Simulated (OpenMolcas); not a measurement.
V³⁺: multiconfigurational calculation

System: V³⁺, among 4 point charges of −1 e at 1.72 Å, tetrahedron (Td), whose field is part of the energies.
Method: state-averaged CASSCF, active space 2 electrons in the shell 3d, basis ANO-RCC-VDZP, DKH2 scalar Hamiltonian, spin-orbit coupling by RASSI with atomic mean-field integrals (OpenMolcas).

**Results in brief**

- outcome: converged
- energy of the lowest spin-free term: −950.08770 hartree
- energy of the lowest spin-orbit level: −950.08790 hartree
- largest spread among components of a term: 0.0 cm⁻¹
- hardware: 1 thread of Intel Xeon (Sapphire Rapids), 10 GiB of memory available, shared host
- wall time: 8 s

**Remarks**

Without dynamic correlation the splittings between terms come out too large, often by 20 to 50 %. To bear in mind: point charges lack covalency, field too small at true ligand charges.

**Input file**
```
&GATEWAY
Coord
1

V 0.0 0.0 0.0
Basis=ANO-RCC-VDZP
Group=NoSym
NoMove
AngMom=0.0 0.0 0.0
AMFI
XField
4 Angstrom 0
0.993042 0.993042 0.993042 -1.000000
0.993042 -0.993042 -0.993042 -1.000000
-0.993042 0.993042 -0.993042 -1.000000
-0.993042 -0.993042 0.993042 -1.000000
&SEWARD
&RASSCF
FileOrb=start.orb
Symmetry=1
Spin=3
nActEl=2 0 0
Inactive=9
Ras2=5
CIRoot=10 10 1
SDav=10
CIMx=300
Iter=120 100
PrWF=0.3
OrbListing=Nothing
MaxOrb=0
>>> COPY $Project.JobIph JOB001
&RASSCF
FileOrb=start.orb
Symmetry=1
Spin=1
nActEl=2 0 0
Inactive=9
Ras2=5
CIRoot=15 15 1
SDav=15
CIMx=300
Iter=120 100
PrWF=0.3
OrbListing=Nothing
MaxOrb=0
>>> COPY $Project.JobIph JOB002
&RASSI
NrOfJobIphs=2 10 15
1 2 3 4 5 6 7 8 9 10
1 2 3 4 5 6 7 8 9 10 11 12 13 14 15
IphNames
JOB001
JOB002
EJob
SpinOrbit
DIPRint=1.0
SOCoupling=1000.0
Subsets=2
Property=9
'ANGMOM' 1 'ANGMOM' 2 'ANGMOM' 3 'MLTPL  1' 1 'MLTPL  1' 2 'MLTPL  1' 3
'AMFI' 1 'AMFI' 2 'AMFI' 3
SOProperty=3
'ANGMOM' 1 'ANGMOM' 2 'ANGMOM' 3
```

The file start.orb holds starting orbitals from an earlier step. A driver script formed the levels outside the program, from RASSI's spin-orbit matrix and the active-space energies, averaged over the components of each term or state.

Command:
```bash
OMP_NUM_THREADS=1 MOLCAS_MEM=1689 MOLCAS_PROJECT=a pymolcas a.inp > a.log  # once for each step of the input, in one work folder
```

**Log (extracts)**
```
--- SEWARD ---
Basis set label: V.ANO-RCC...5S4P2D1F.

      Electronic valence basis set:
      ------------------
      Associated Effective Charge  23.000000 au
      Associated Actual Charge     23.000000 au
      Nuclear Model: Point charge

      Shell  nPrim  nBasis  Cartesian Spherical Contaminant
         s      21       5        X
         p      15       4        X
         d      10       2                 X
         f       6       1                 X
                  Relativistic Douglas-Kroll-Hess integrals:
                    - DKH order of Hamiltonian: 2
                    - DKH order of Properties : 0
                  Atomic mean-field integrals
--- RASSCF ---
Wave function specifications:
      -----------------------------

      Number of closed shell electrons          18
      Number of electrons in active shells       2
      Max number of holes in RAS1 space          0
      Max nr of electrons in RAS3 space          0
      Number of inactive orbitals                9
      Number of active orbitals                  5
      Number of secondary orbitals              20
      Spin quantum number                      1.0
      State symmetry                             1
Orbital specifications:
      -----------------------

      Symmetry species                           1
                                                 a
      Frozen orbitals                            0
      Inactive orbitals                          9
      Active orbitals                            5
      RAS1 orbitals                              0
      RAS2 orbitals                              5
      RAS3 orbitals                              0
      Secondary orbitals                        20
      Deleted orbitals                           0
      Number of basis functions                 34
      Number of CSFs                            10
      Number of root(s) required                10
      Iter CI   SX   CI       RASSCF       Energy    max ROT     max BLB   max BLB  Level Ln srch  Step   QN
          iter iter root      energy       change     param      element    value   shift minimum  type update
 Nr of preliminary CI iterations:   1
        1   1    7    0  -949.88996547    0.00E+00  -2.22E-01*   8  21 1 -3.26E-01*  0.23   0.00    SX    NO
        2   1    7    0  -950.04798931   -1.58E-01*  1.36E-02    9  22 1  1.06E-01*  0.41   0.00    SX    NO
        3   1    6    0  -950.05273348   -4.74E-03*  8.31E-03    4  21 1  7.55E-03*  0.38   0.00    SX    NO
        4   1    5    0  -950.05290633   -1.73E-04* -4.61E-04    7  20 1  3.83E-03*  0.38   0.00    SX    NO
        5   1    5    0  -950.05291470   -8.38E-06*  4.16E-04    9  10 1  5.18E-04*  0.38   1.13    QN   YES
        6   1    4    0  -950.05291534   -6.35E-07*  4.13E-05    9  10 1  1.33E-04*  0.38   1.09    QN   YES
        7   1    4    0  -950.05291536   -2.32E-08* -1.46E-05    9  10 1  3.50E-05   0.38   1.35    QN   YES
        8   1    3    0  -950.05291536   -2.62E-09  -2.79E-06    9  19 1  2.05E-06   0.38   1.04    QN   YES
      Convergence after  8 iterations
        9   1    3    0  -950.05291536   -2.02E-11  -2.79E-06    7  17 1  5.19E-07   0.38   1.04    QN   YES
      Natural orbitals and occupation numbers for root  1
      sym 1:  -0.000000   0.000000   1.000000   0.000000   1.000000
      Natural orbitals and occupation numbers for root  2
      sym 1:   0.018967   0.981033   0.018967   0.000000   0.981033
      Natural orbitals and occupation numbers for root  3
      sym 1:   0.955695   0.044305   0.955695  -0.000000   0.044305
::    RASSCF root number  1 Total energy:   -950.08770236
::    RASSCF root number  2 Total energy:   -950.07721282
::    RASSCF root number  3 Total energy:   -950.07721282
::    RASSCF root number  4 Total energy:   -950.07721282
::    RASSCF root number  5 Total energy:   -950.06904163
::    RASSCF root number  6 Total energy:   -950.06904163
::    RASSCF root number  7 Total energy:   -950.06904163
::    RASSCF root number  8 Total energy:   -950.00089598
::    RASSCF root number  9 Total energy:   -950.00089598
::    RASSCF root number 10 Total energy:   -950.00089598
--- RASSCF ---
Wave function specifications:
      -----------------------------

      Number of closed shell electrons          18
      Number of electrons in active shells       2
      Max number of holes in RAS1 space          0
      Max nr of electrons in RAS3 space          0
      Number of inactive orbitals                9
      Number of active orbitals                  5
      Number of secondary orbitals              20
      Spin quantum number                      0.0
      State symmetry                             1
Orbital specifications:
      -----------------------

      Symmetry species                           1
                                                 a
      Frozen orbitals                            0
      Inactive orbitals                          9
      Active orbitals                            5
      RAS1 orbitals                              0
      RAS2 orbitals                              5
      RAS3 orbitals                              0
      Secondary orbitals                        20
      Deleted orbitals                           0
      Number of basis functions                 34
      Number of CSFs                            15
      Number of root(s) required                15
      Iter CI   SX   CI       RASSCF       Energy    max ROT     max BLB   max BLB  Level Ln srch  Step   QN
          iter iter root      energy       change     param      element    value   shift minimum  type update
 Nr of preliminary CI iterations:   1
        1   1    5    0  -949.98096633    0.00E+00   1.72E-02   14  27 1 -7.20E-03*  0.38   0.00    SX    NO
        2   1    5    0  -949.98163168   -6.65E-04* -1.04E-03    8  22 1 -7.22E-03*  0.37   0.00    SX    NO
        3   1    5    0  -949.98166479   -3.31E-05* -7.79E-04    8  22 1 -5.57E-04*  0.37   0.00    SX    NO
        4   1    5    0  -949.98166676   -1.97E-06*  1.06E-04    8  22 1 -3.44E-04*  0.37   0.00    SX    NO
        5   1    4    0  -949.98166689   -1.30E-07* -5.77E-05    8  22 1 -4.99E-05   0.37   1.32    QN   YES
        6   1    4    0  -949.98166690   -9.91E-09  -3.86E-06    9  13 1 -4.24E-06   0.37   0.98    QN   YES
      Convergence after  6 iterations
        7   1    4    0  -949.98166690   -5.95E-11  -3.86E-06    9  13 1 -1.69E-06   0.37   0.98    QN   YES
      Natural orbitals and occupation numbers for root  1
      sym 1:   0.005362   0.217949   0.810875   0.154940   0.810875
      Natural orbitals and occupation numbers for root  2
      sym 1:   0.034218   0.246805   0.810875   0.097227   0.810875
      Natural orbitals and occupation numbers for root  3
      sym 1:   0.310630   0.710098   0.001101   0.286215   0.691957
::    RASSCF root number  1 Total energy:   -950.02039009
::    RASSCF root number  2 Total energy:   -950.02039009
::    RASSCF root number  3 Total energy:   -950.01171059
::    RASSCF root number  4 Total energy:   -950.01171059
::    RASSCF root number  5 Total energy:   -950.01171059
::    RASSCF root number  6 Total energy:   -949.98503119
::    RASSCF root number  7 Total energy:   -949.98197456
::    RASSCF root number  8 Total energy:   -949.98197456
::    RASSCF root number  9 Total energy:   -949.98197456
::    RASSCF root number 10 Total energy:   -949.97746282
::    RASSCF root number 11 Total energy:   -949.97746282
::    RASSCF root number 12 Total energy:   -949.97451122
::    RASSCF root number 13 Total energy:   -949.97451122
::    RASSCF root number 14 Total energy:   -949.97451122
::    RASSCF root number 15 Total energy:   -949.83967736
--- RASSI ---
SPIN-FREE ENERGIES:
  (Shifted by EMIN (a.u.) =       -950.0877023631)

 SF State       Relative EMIN(au)   Rel lowest level(eV)    D:o, cm**(-1)      L_eff

     1             0.0000000000        0.0000000000              0.0000         3.0
     2             0.0104895443        0.2854350410           2302.1889         3.0
     3             0.0104895443        0.2854350410           2302.1889         3.0
     4             0.0104895443        0.2854350410           2302.1889         3.0
     5             0.0186607307        0.5077843510           4095.5570         3.0
     6             0.0186607307        0.5077843510           4095.5570         3.0
     7             0.0186607307        0.5077843510           4095.5570         3.0
    11             0.0673122742        1.8316602912          14773.3366         2.2
    12             0.0673122742        1.8316602912          14773.3366         2.2
    13             0.0759917702        2.0678414106          16678.2658         2.1
    14             0.0759917702        2.0678414106          16678.2658         2.1
    15             0.0759917702        2.0678414106          16678.2658         2.1
    10             0.0868063856        2.3621220870          19051.7995         1.0
     8             0.0868063856        2.3621220870          19051.7995         1.0
     9             0.0868063856        2.3621220870          19051.7995         1.0
    16             0.1026711724        2.7938249271          22533.7177         4.0
    17             0.1057277982        2.8769999547          23204.5695         4.0
    18             0.1057277982        2.8769999547          23204.5695         4.0
    19             0.1057277982        2.8769999547          23204.5695         4.0
    20             0.1102395479        2.9997709170          24194.7841         3.9
    21             0.1102395479        2.9997709170          24194.7841         3.9
    22             0.1131911444        3.0800879511          24842.5847         3.9
    23             0.1131911444        3.0800879511          24842.5847         3.9
    24             0.1131911444        3.0800879511          24842.5847         3.9
    25             0.2480250048        6.7491042037          54435.1965         0.1
     Dipole printing threshold changed to   1.00000000E+00

++ Dipole transition strengths (spin-free states):
   -----------------------------------------------
     for osc. strength at least  1.00000000E+00

  ( Max oscillator strength is only    1.4901159349695557E-005 )
--
Eigenvalues of complex Hamiltonian:
   -----------------------------------
  (Shifted by EMIN (a.u.) =       -950.0877023631)

 SO State       Relative EMIN(au)   Rel lowest level(eV)    D:o, cm**(-1)     J-value

     1            -0.0001960508        0.0000000000              0.0000         2.4
     2            -0.0001960508        0.0000000000              0.0000         2.4
     3            -0.0001960508        0.0000000000              0.0000         2.4
     4             0.0100055389        0.2775993990           2238.9901         2.4
     5             0.0102967425        0.2855234519           2302.9019         2.5
     6             0.0102967425        0.2855234519           2302.9019         2.5
     7             0.0102967425        0.2855234519           2302.9019         2.6
     8             0.0103508906        0.2869968966           2314.7861         2.4
     9             0.0103508906        0.2869968966           2314.7861         2.4
    10             0.0106277862        0.2945316107           2375.5576         2.6
    11             0.0106277862        0.2945316107           2375.5576         2.7
    12             0.0106277862        0.2945316107           2375.5576         2.6
    13             0.0180435310        0.4963243052           4003.1255         2.4
    14             0.0180435310        0.4963243052           4003.1255         2.4
    15             0.0180435310        0.4963243052           4003.1255         2.4
    16             0.0182632077        0.5023020120           4051.3389         2.5
    17             0.0182632077        0.5023020120           4051.3389         2.7
    18             0.0194782652        0.5353654114           4318.0132         3.3
    19             0.0194782652        0.5353654114           4318.0132         3.3
    20             0.0194782652        0.5353654114           4318.0132         2.2
    21             0.0200976483        0.5522196845           4453.9521         3.2
    22             0.0672721546        1.8359033969          14807.5595         1.4
    23             0.0672721546        1.8359033969          14807.5595         2.0
    24             0.0758450987        2.0691850908          16689.1033         1.3
    25             0.0758450987        2.0691850908          16689.1033         1.6
    26             0.0758450987        2.0691850908          16689.1033         1.8
    27             0.0858072131        2.3402680331          18875.5346         0.1
    28             0.0863241053        2.3543333853          18988.9794         0.6
    29             0.0863241053        2.3543333853          18988.9794         0.6
    30             0.0863241053        2.3543333853          18988.9794         1.0
    31             0.0873671453        2.3827159494          19217.9002         1.0
    32             0.0873671453        2.3827159494          19217.9002         2.0
    33             0.0874642446        2.3853581571          19239.2110         1.8
    34             0.0874642446        2.3853581571          19239.2110         1.0
    35             0.0874642446        2.3853581571          19239.2110         1.8
    36             0.1026834178        2.7994929578          22579.4335         3.2
    37             0.1057383075        2.8826207403          23249.9042         3.8
    38             0.1057383075        2.8826207403          23249.9042         2.5
    39             0.1057383075        2.8826207403          23249.9042         3.2
    40             0.1102550845        3.0055285041          24241.2222         3.4
    41             0.1102550845        3.0055285041          24241.2222         2.8
Weights of the five most important spin-orbit-free states for each spin-orbit state.

 SO State  Total energy (au)           Spin-free states, spin, and weights
 -------------------------------------------------------------------------------------------------------
    1        -0.000196       1 1.0  0.9823    2 1.0  0.0080    3 1.0  0.0080    4 1.0  0.0015   14 0.0  0.0001
    2        -0.000196       1 1.0  0.9823    4 1.0  0.0080    2 1.0  0.0076    3 1.0  0.0019   15 0.0  0.0001
    3        -0.000196       1 1.0  0.9823    4 1.0  0.0080    3 1.0  0.0076    2 1.0  0.0019   13 0.0  0.0001
    4         0.010006       2 1.0  0.3333    3 1.0  0.3333    4 1.0  0.3333    5 1.0  0.0000    6 1.0  0.0000
    5         0.010297       4 1.0  0.4822    3 1.0  0.4807    1 1.0  0.0175    5 1.0  0.0070    7 1.0  0.0067
    6         0.010297       2 1.0  0.4818    3 1.0  0.4786    1 1.0  0.0175    4 1.0  0.0069    6 1.0  0.0064
    7         0.010297       2 1.0  0.4811    4 1.0  0.4782    1 1.0  0.0175    3 1.0  0.0080    6 1.0  0.0074
    8         0.010351       4 1.0  0.6163    3 1.0  0.1982    2 1.0  0.1398    6 1.0  0.0182    7 1.0  0.0170
    9         0.010351       2 1.0  0.4963    3 1.0  0.4380    5 1.0  0.0201    4 1.0  0.0199    7 1.0  0.0132
   10         0.010628       4 1.0  0.4899    3 1.0  0.4856    2 1.0  0.0131    7 1.0  0.0053    5 1.0  0.0052
   11         0.010628       2 1.0  0.4914    4 1.0  0.4885    3 1.0  0.0088    6 1.0  0.0057    5 1.0  0.0034
   12         0.010628       3 1.0  0.4943    2 1.0  0.4841    4 1.0  0.0103    6 1.0  0.0048    7 1.0  0.0038
```

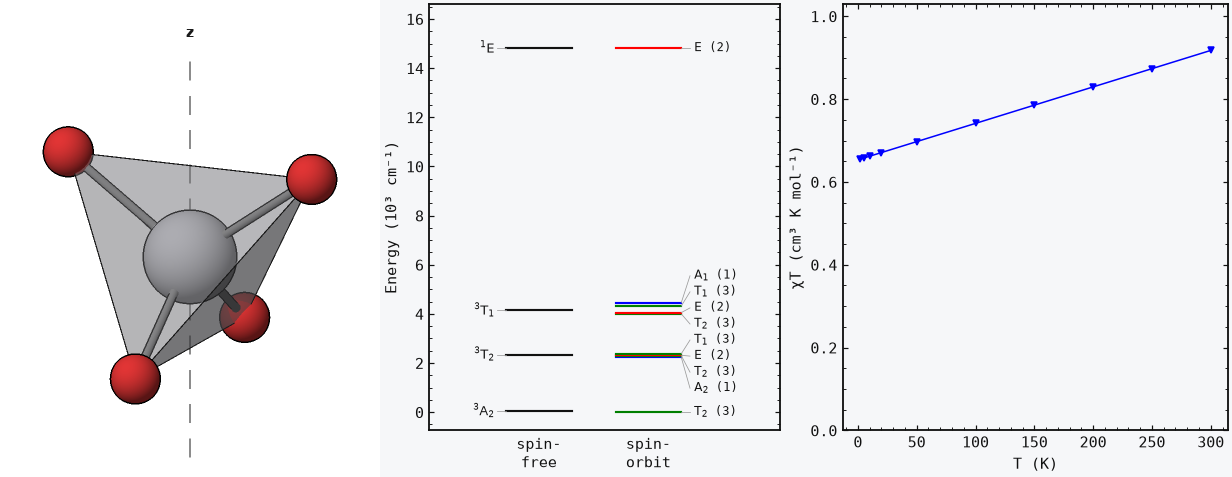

Figure 1. V³⁺ (3d²) among 4 point charges of −1 e at 1.72 Å, arranged as: tetrahedron (Td), with its levels and susceptibility. Labels give the representation in O, Td, D4 or D3 as the site allows (double group for half-integer spin) where it could be assigned and, in brackets, the degeneracy; spin-free states, where drawn, share the zero of the spin-orbit levels. Powder susceptibility by Van Vleck's formula. The ground level is T₂, 3-fold degenerate, 100 % from states of spin multiplicity 3. The next level lies at 2,240 cm⁻¹ (A₂). The lowest spin-free state is ³A₂, from the free-ion F term; of the same spin there follow at 2,300 cm⁻¹ (³T₂) and 4,100 cm⁻¹ (³T₁) above it. A ligand-field fit to the spin-free states gives |10Dq| = 2,370 cm⁻¹, B = 1,080 and C = 4,020 cm⁻¹ (rms misfit 60 cm⁻¹). χT is 0.655 cm³ K mol⁻¹ at 2 K and 0.918 at 300 K, an effective moment of 2.71 μB.
